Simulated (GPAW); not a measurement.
# TlBr (Pm-3m): dielectric function, part 2 of 2

Wanted: the dielectric function of TlBr (Pm-3m), with cost.

GPAW 26.7.0; PBE and many-body steps on it, plane waves.

So far. Step 4 (ALDA response): The static value is 5.93. Step 5 (RPA response, local-field cutoff (8×8×8 mesh, 83 bands …): The static value is 6.53.

### 7. RPA response, scissors (8×8×8 mesh, 83 bands, screening to 50 eV, broadening 0.2 eV)

Level of this step: linear response, RPA, on PBE, plane waves, PAW (GPAW).

run.py

```python
import json
import numpy as np
from gpaw.mpi import world
from gpaw.response.df import DielectricFunction

df = DielectricFunction('full.gpw',
    ecut=50,
    nbands=83,
    eta=0.2,
    frequencies={'type': 'nonlinear', 'domega0': 0.05, 'omega2': 10.0},
    intraband=False,
    eshift=0.5,
    txt='df.txt')
res = {'optical': {}, 'eels': []}
for d in 'x':
    y0, y = df.get_dielectric_function(direction=d, xc='RPA', filename=None)
    res['optical'][d] = [y0.real, y0.imag, y.real, y.imag]
res['w'] = df.get_frequencies()
for q_c in []:
    res['eels'].append(df.get_eels_spectrum(q_c=q_c, xc='RPA', filename=None))

if world.rank == 0:
    with open('result.json', 'w') as f:
        json.dump(res, f, default=lambda x: x.tolist())
```

Started as:

```
> mpirun -n 12 gpaw python run.py
```

Numbers of over 12 decimals in the logs are rounded to 6 here.

Log:

```text
Using integrator: PointIntegrator
NonLinearFrequencyDescriptor(from 0.000 to 74.777 eV, 366 points)
Nonperiodic BCs:  [False False False]
Using integrator: PointIntegrator
NonLinearFrequencyDescriptor(from 0.000 to 74.777 eV, 366 points)
Nonperiodic BCs:  [False False False]

Calculating chi0 body with:
    Ground state adapter containing:
    Number of spins: 1
    Number of kpoints: 512
    Number of irreducible kpoints: 35
    Number of completely occupied states: 10
    Number of partially occupied states: 10
    Occupied states memory: 1.220703125 M / cpu

[...]
Number of spins: 1
    Number of kpoints: 512
    Number of irreducible kpoints: 35
    Number of completely occupied states: 10
    Number of partially occupied states: 10
    Occupied states memory: 1.220703125 M / cpu

    Linear response parametrization:
    Number of frequency points: 366
    Planewave cutoff: 50.0
    Number of bands: 83
    Number of planewaves: 57
    Broadening (eta): 0.2
Integrating chi0 head and wings.

Symmetries of q_c:
    Direct symmetries (Uq -> q): 48
    Indirect symmetries (TUq -> q): 0
In total 48 allowed symmetries.

  [... matrices ...]
35 groups of equivalent kpoints. 93.1640625% reduction.

Integral kind: spectral function wings
```

Elapsed: 23 s, on 12 MPI ranks of AMD EPYC 7R43, shared host; peak memory 3.5 GiB; 1.8 min of CPU time.

This step gave:

```
ε at zero frequency           : 5.269
the same without local fields : 6.031
```

The static value is 5.27.

The ε₂ has structure finer than the step of the table below, so its rows give means over 2.5 eV, whole bins alone (the curve runs from 0 to 39.8 eV). Peaks (eV: height): xx, no local fields 5.20: 11.3; xx, local fields 5.20: 9.22.

RPA, broadening 0.2 eV. ε₂ against photon energy; means over each step:

| photon energy (eV) | xx, no local fields | xx, local fields |
| --- | --- | --- |
| 2.5 | 1.24 | 1.11 |
| 5.0 | 8.07 | 6.75 |
| 7.5 | 3.79 | 3.17 |
| 10.0 | 2.42 | 1.86 |
| 12.5 | 1.40 | 1.07 |
| 15.0 | 1.34 | 1.12 |
| 17.5 | 0.743 | 0.730 |
| 20.0 | 0.386 | 0.420 |
| 22.5 | 0.294 | 0.391 |
| 25.0 | 0.298 | 0.381 |
| 27.5 | 0.233 | 0.262 |
| 30.0 | 0.243 | 0.264 |
| 32.5 | 0.218 | 0.231 |
| 35.0 | 0.166 | 0.185 |
| 37.5 | 0.147 | 0.155 |

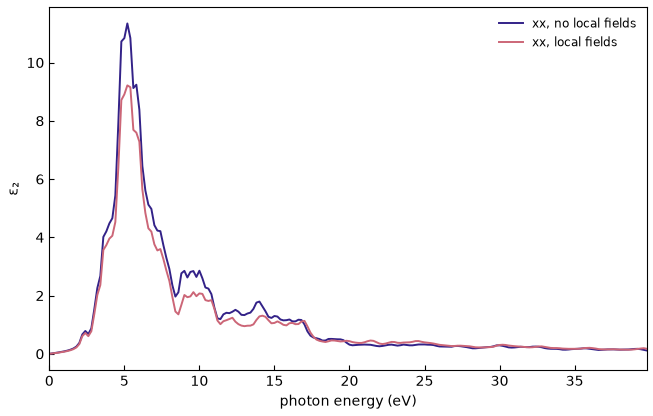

ε₂ against photon energy.

### 8. RPA response, tetrahedron integration (8×8×8 mesh, 83 bands, screening to 50 eV, broadening 0.2 eV)

Edit run.py of step 7 so:

```diff
@@ -11,3 +11,3 @@
     intraband=False,
-    eshift=0.5,
+    integrationmode='tetrahedron integration',
     txt='df.txt')
```

Started as:

```
> mpirun -n 12 gpaw python run.py
```

Log:

```text
Using integrator: TetrahedronIntegrator
NonLinearFrequencyDescriptor(from 0.000 to 74.777 eV, 366 points)
Nonperiodic BCs:  [False False False]
Using integrator: TetrahedronIntegrator
NonLinearFrequencyDescriptor(from 0.000 to 74.777 eV, 366 points)
Nonperiodic BCs:  [False False False]

Calculating chi0 body with:
    Ground state adapter containing:
    Number of spins: 1
    Number of kpoints: 512
    Number of irreducible kpoints: 35
    Number of completely occupied states: 10
    Number of partially occupied states: 10
    Occupied states memory: 1.220703125 M / cpu

[...]
Ground state adapter containing:
    Number of spins: 1
    Number of kpoints: 512
    Number of irreducible kpoints: 35
    Number of completely occupied states: 10
    Number of partially occupied states: 10
    Occupied states memory: 1.220703125 M / cpu

    Linear response parametrization:
    Number of frequency points: 366
    Planewave cutoff: 50.0
    Number of bands: 83
    Number of planewaves: 57
    Broadening (eta): 0.2
Integrating chi0 head and wings.

Symmetries of q_c:
    Direct symmetries (Uq -> q): 48
    Indirect symmetries (TUq -> q): 0
In total 48 allowed symmetries.

  [... matrices ...]
35 groups of equivalent kpoints. 93.1640625% reduction.
```

Wall time 44 s (12 MPI ranks); peak memory 3.6 GiB.

Numbers from this step:

```
ε at zero frequency           : 5.610
the same without local fields : 6.448
```

The static value is 5.61.

The ε₂ has structure finer than the step of the table below, so its rows give means over 2.5 eV, whole bins alone (the curve runs from 0 to 39.8 eV). Peaks (eV: height): xx, no local fields 4.80: 11.1; xx, local fields 4.80: 9.11.

RPA, broadening 0.2 eV. The ε₂ by photon energy; means over each step:

| photon energy (eV) | xx, no local fields | xx, local fields |
| --- | --- | --- |
| 2.5 | 1.84 | 1.62 |
| 5.0 | 8.46 | 7.07 |
| 7.5 | 3.31 | 2.69 |
| 10.0 | 2.25 | 1.77 |
| 12.5 | 1.50 | 1.10 |
| 15.0 | 1.25 | 1.09 |
| 17.5 | 0.626 | 0.614 |
| 20.0 | 0.330 | 0.414 |
| 22.5 | 0.295 | 0.390 |
| 25.0 | 0.291 | 0.347 |
| 27.5 | 0.221 | 0.248 |
| 30.0 | 0.253 | 0.269 |
| 32.5 | 0.204 | 0.220 |
| 35.0 | 0.167 | 0.185 |
| 37.5 | 0.147 | 0.146 |

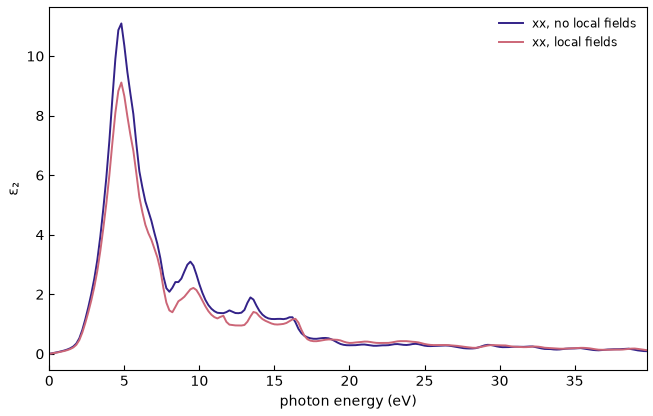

ε₂, plotted against photon energy.

### 9. RPA response, no empty band (8×8×8 mesh, 10 bands, screening to 30 eV, broadening 0.2 eV)

Edit run.py of step 8 so:

```diff
@@ -6,4 +6,4 @@
 df = DielectricFunction('full.gpw',
-    ecut=50,
-    nbands=83,
+    ecut=30,
+    nbands=10,
     eta=0.2,
@@ -11,3 +11,2 @@
     intraband=False,
-    integrationmode='tetrahedron integration',
     txt='df.txt')
```

Started as:

```
> mpirun -n 12 gpaw python run.py
```

Log:

```text
Using integrator: PointIntegrator
NonLinearFrequencyDescriptor(from 0.000 to 13.848 eV, 177 points)
Nonperiodic BCs:  [False False False]
Using integrator: PointIntegrator
NonLinearFrequencyDescriptor(from 0.000 to 13.848 eV, 177 points)
Nonperiodic BCs:  [False False False]

Calculating chi0 body with:
    Ground state adapter containing:
    Number of spins: 1
    Number of kpoints: 512
    Number of irreducible kpoints: 35
    Number of completely occupied states: 10
    Number of partially occupied states: 10
    Occupied states memory: 1.220703125 M / cpu

[...]
Number of spins: 1
    Number of kpoints: 512
    Number of irreducible kpoints: 35
    Number of completely occupied states: 10
    Number of partially occupied states: 10
    Occupied states memory: 1.220703125 M / cpu

    Linear response parametrization:
    Number of frequency points: 177
    Planewave cutoff: 30.0
    Number of bands: 10
    Number of planewaves: 27
    Broadening (eta): 0.2
Integrating chi0 head and wings.

Symmetries of q_c:
    Direct symmetries (Uq -> q): 48
    Indirect symmetries (TUq -> q): 0
In total 48 allowed symmetries.

  [... matrices ...]
35 groups of equivalent kpoints. 93.1640625% reduction.

Integral kind: spectral function wings
```

It took 21 s on 12 MPI ranks; peak memory 3 GiB; 83 s of CPU time.

This step gave:

| Item | Value |
| --- | --- |
| ε at zero frequency | 1 |
| the same without local fields | 1 |

The run ended normally, though the input holds a fault or crude settings.

The fault put into this input: no empty band.

### 10. The runs together

Times are wall times on 12 MPI ranks of AMD EPYC 7R43, shared host, good to a factor of about two.

| run | ε(0) | without local fields | time |
| --- | --- | --- | --- |
| RPA response | 5.68 | 6.54 | 26 s |
| ALDA response | 5.93 | 6.54 | 19 s |
| RPA response, local-field cutoff (8×8×8 mesh, 83 bands, screening to 15 eV, broadening 0.2 eV) | 6.53 | 6.54 | 14 s |
| RPA response, fewer bands (8×8×8 mesh, 12 bands, screening to 50 eV, broadening 0.2 eV) | 4.93 | 5.27 | 15 s |
| RPA response, scissors (8×8×8 mesh, 83 bands, screening to 50 eV, broadening 0.2 eV) | 5.27 | 6.03 | 23 s |
| RPA response, tetrahedron integration (8×8×8 mesh, 83 bands, screening to 50 eV, broadening 0.2 eV) | 5.61 | 6.45 | 44 s |

### 11. Outcome

```
RPA response                                                                                        : ε(0) 5.68
ALDA response                                                                                       : ε(0) 5.93
RPA response, local-field cutoff (8×8×8 mesh, 83 bands, screening to 15 eV, broadening 0.2 eV)      : ε(0) 6.53
RPA response, fewer bands (8×8×8 mesh, 12 bands, screening to 50 eV, broadening 0.2 eV)             : ε(0) 4.93
RPA response, scissors (8×8×8 mesh, 83 bands, screening to 50 eV, broadening 0.2 eV)                : ε(0) 5.27
RPA response, tetrahedron integration (8×8×8 mesh, 83 bands, screening to 50 eV, broadening 0.2 eV) : ε(0) 5.61
```

In the optical limit the electronic ε(0) is 5.68, against 6.54 without local fields. ALDA response: ε(0) = 5.93. RPA response, local-field cutoff (8×8×8 mesh, 83 bands, screening to 15 eV, broadening 0.2 eV): ε(0) = 6.53. RPA response, fewer bands (8×8×8 mesh, 12 bands, screening to 50 eV, broadening 0.2 eV): ε(0) = 4.93. RPA response, scissors (8×8×8 mesh, 83 bands, screening to 50 eV, broadening 0.2 eV): ε(0) = 5.27. RPA response, tetrahedron integration (8×8×8 mesh, 83 bands, screening to 50 eV, broadening 0.2 eV): ε(0) = 5.61. ε(0) converges slowly with a Γ-centred mesh, and this one is not shown settled. Unless a shift is named, the levels are those of the density functional, and only a kernel with a long-range part can bind an exciton.

[Paths, hosts, dates, memory and timing lines, banners, echoed tables and standing remarks are left out of the program output.]

[Logs are printed without paths, hosts, clocks, repeated set-up lines and the standing remarks that a program may print on its own settings, such as how far it seeks lower states.]

[Runs of the session that timed out or met a known fault of the program may be left out.]

[Hosts, paths, dates, database ids (printed as entryN), source tags and the programs' standing remarks are cut or masked in the printed files.]
